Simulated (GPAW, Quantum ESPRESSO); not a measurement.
Consider IrO2 (P4_2/mnm).

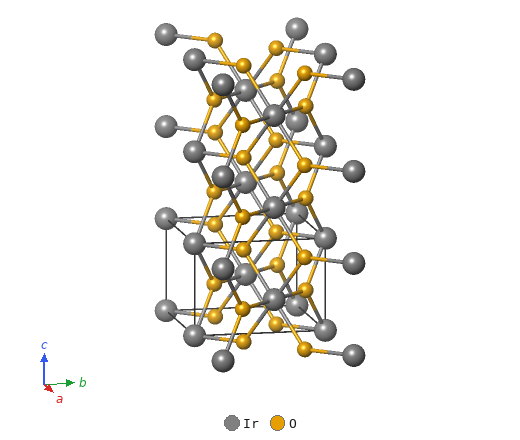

The structure (iridium grey, oxygen orange). 2×1×3 cells are drawn. Some periodic images of atoms are drawn too.

```xyz
6
Lattice="4.5051 0.0000 0.0000 0.0000 4.5051 0.0000 0.0000 0.0000 3.1586" Properties=species:S:1:pos:R:3 pbc="T T T"
Ir    2.2525    2.2525    1.5793
Ir    0.0000    0.0000    0.0000
O     3.6388    0.8663    1.5793
O     3.1189    3.1189    0.0000
O     0.8663    3.6388    1.5793
O     1.3862    1.3862    0.0000
```

Absorber: atom 3, with 1 Ir at 1.96 Å and 2 Ir at 2.00 Å (distorted trigonal planar, site symmetry m2m). Method: Quantum ESPRESSO XSpectra, PBE, excited-electron core hole (neutral cell), 24-atom cell with 6.4 Å between holes, 5×5×5 k points, dipole transitions, Lorentzian half width 0.3 eV up to 4 eV, rising linearly to 2.5 eV at 25 eV, without spin-orbit coupling.

Predict the near-edge structure at the O K edge.

Main maxima up to 24 eV above the zero (height): 2.5 eV (2.34) and 9.1 eV (1.49). A K edge sees empty p states; the first features are O p mixed into the empty d states of the Ir neighbours, and the broad ones above probably into the cations' higher empty bands. The total-energy difference is 538.54 eV. One term is added: -8.91 eV, since the hole is spin-paired here and a spin-polarised one costs that much less in the free atom (computed apart). The photon energy is then 529.63 eV. The functional leaves an error of a few eV in such absolute values.

The O K spectrum (energy from the energy zero of the input (xe0, at the border of filled and empty states); intensity scaled to a mean of 1 over the first 20 eV; the points at xe0, where the cut of filled states can leave a spike, are interpolated; polarised curves are means over the symmetry-equivalent atoms):

```
E (eV)  isotropic  ε ⊥ c  ε ∥ c
  -2.0       0.05   0.04   0.06
  -0.5       0.14   0.13   0.15
   1.0       0.69   0.52   1.02
   2.5       2.34   1.72   3.57
   4.0       1.10   1.08   1.15
   5.5       0.42   0.43   0.41
   7.0       0.74   0.69   0.86
   8.5       1.42   1.27   1.72
  10.0       1.42   1.25   1.77
  11.5       1.13   1.13   1.13
  13.0       1.06   1.23   0.73
  14.5       0.86   1.00   0.58
  16.0       0.67   0.72   0.56
  17.5       0.57   0.56   0.59
  19.0       0.55   0.54   0.56
  20.5       0.58   0.62   0.51
  22.0       0.63   0.68   0.52
  23.5       0.63   0.66   0.58
  25.0       0.65   0.64   0.65
  26.5       0.66   0.64   0.71
  28.0       0.66   0.62   0.76
  29.5       0.69   0.62   0.83
  31.0       0.73   0.66   0.87
```

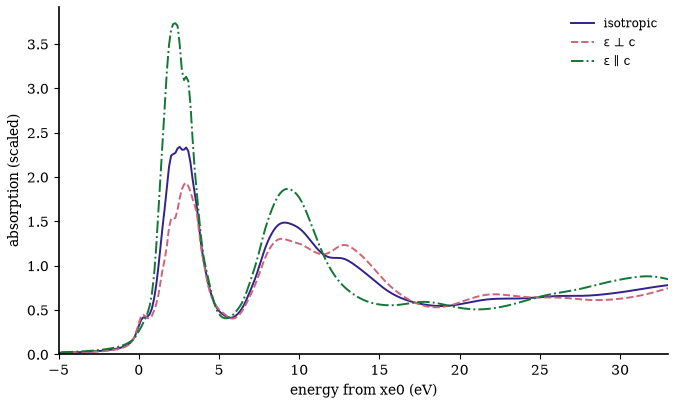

The O K edge.

The unit cell's mesh shows no gap over 0.35 eV. That is right for a metallic compound; for a small-gap or correlated insulator it would be the fault of the functional or of the assumed magnetic order, and the hole would be screened too well. The holes are only 6.4 Å apart, so the shape is probably not converged with cell size; no larger cell was run here. The structure is a published determination, not relaxed.

What the underlying runs cost (PBE, IrO2, cutoff 50 Ry), on shared hosts:

| program | run | atoms | k-mesh | core hole | hardware | wall time |
| --- | --- | --- | --- | --- | --- | --- |
| Quantum ESPRESSO's pw.x | SCF | 6 | 6×6×8 | – | 4 MPI ranks of Arm Neoverse V1 | 40 s |
| Quantum ESPRESSO's pw.x | SCF | 24 | 5×5×5 | XCH | 4 MPI ranks of Arm Neoverse V1 | 10 min |
| Quantum ESPRESSO's xspectra.x | a stored spectrum broadened anew | 24 | 5×5×5 | XCH | 1 thread of Arm Neoverse V1 | 4.4 s |

Each time is that of one step. Some steps read the files of earlier runs, which need not all be listed here.

[Banner, clock and machine lines of the logs are left out without a mark of their own.]

[Logs are printed without paths, hosts, clocks, repeated set-up lines and the standing remarks that a program may print on its own settings, such as how far it seeks lower states.]

[Hosts, paths, dates, database ids (printed as entryN), source tags and the programs' standing remarks are cut or masked in the printed files.]

[Lists of maxima count a maximum above −3 eV only where it reaches 4 % of the highest in the window and stands out from its surroundings by 2 % of it (1.5 % where it reaches 55 %); shoulders and weaker maxima are passed over, and of the rest the first, up to two pre-edge ones and the few strongest are named.]

[This study's Quantum ESPRESSO runs used version 7.5.]
